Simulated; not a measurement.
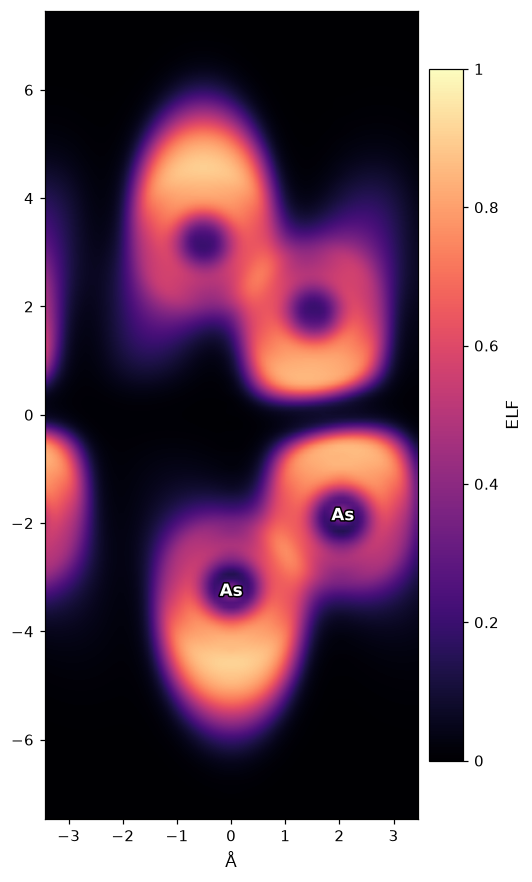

Figure. As (slab). ELF on the (110) plane of the calculation cell, a cut from vacuum to vacuum.

A point of a scan over the structure, not its minimum.

Level of theory: DFT PBE+D3(BJ), scalar-relativistic, plane waves, PAW.

Core electrons are frozen (PAW), and the valence fields are smoothed inside the atomic spheres.

Question: What do the fields say about this system?

Answer:
- The plane passes through As nuclei.
- Atoms just off the plane (As, 0.3 Å away) can leave unmarked features too.
- As–As (2.49 Å): the ELF peaks at about 0.75 between the atoms (a shared electron pair).
- The ELF also peaks beside As, away from the bonds: lone-pair regions.

Question: Does the calculation make it a metal, or give it a gap?

Answer: It is gapped, with a Kohn–Sham gap of 1.3 eV on the k-point mesh, an upper bound to the gap of this method.

Timing: a run of the PBE+D3(BJ) relaxation behind this (4 atoms in its input) took 69 s of wall time on one thread of Intel Xeon 6975P-C (Granite Rapids), with a peak memory of 0.61 GiB. The host was shared with other jobs. The program was a development build.
